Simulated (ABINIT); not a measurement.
# MgTe (P6_3mc): least direct gap against volume

The cell of MgTe (P6_3mc) is scaled evenly and the response computed anew at each volume, on one mesh. The atoms keep their fractional positions.

Cell: a, b, c = 4.520, 4.520, 7.330 Å (primitive vectors), 4 atoms.

Method: ABINIT 10.8.3, PBE, independent particles, k-mesh 9×9×5, Lorentzian half width 0.04 eV.

Launch of the response step: `optic optic.abi`. The series took 78.3 min in all, its band step included, on 4 threads of AMD EPYC (Zen 3) (shared host).

| V/V₀ | V (Å³, primitive cell) | least direct gap (eV) |
| --- | --- | --- |
| 0.94 | 121.91 | ? |
| 0.97 | 125.80 | 2.689 |
| 1.00 | 129.69 | 2.546 |
| 1.03 | 133.58 | 2.411 |
| 1.06 | 137.47 | 2.283 |

For small changes the quantity should be close to linear in ln V.

Working, on the rows shown:

| x = ln(V/V₀) | y = least direct gap |
| --- | --- |
| -0.0304592 | 2.689 |
| 0 | 2.546 |
| 0.0295588 | 2.411 |
| 0.0582689 | 2.283 |

Means: x̄ = 0.014342, ȳ = 2.4822. Σ(x − x̄)(y − ȳ) = -0.02001, Σ(x − x̄)² = 0.004374. Slope = -0.02001 / 0.004374 = -4.576; intercept = ȳ − slope · x̄ = 2.5479. The line misses the rows shown by at most 0.0019 eV.

What does the fit predict for the withheld row, and how well does it do?

At x = -0.061875 the line gives y = 2.831 eV. The run gave 2.840 eV, so the extrapolation is off by 0.009 eV, 1.6 % of the range in the table.

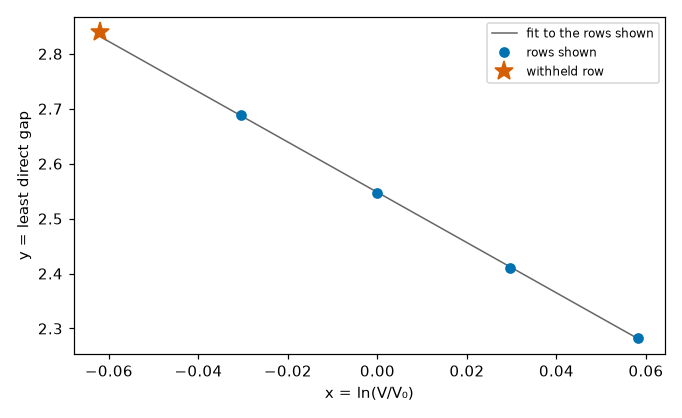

Between the rows on either side of x = 0 the slope is (2.411 − 2.689) / (0.029559 − (-0.030459)) = -4.632. That is a volume deformation potential of -4.6 eV: the least direct gap on this mesh widens by 46 meV for each per cent of compression. PBE gaps are as a rule too small. Spin-orbit coupling is left out.
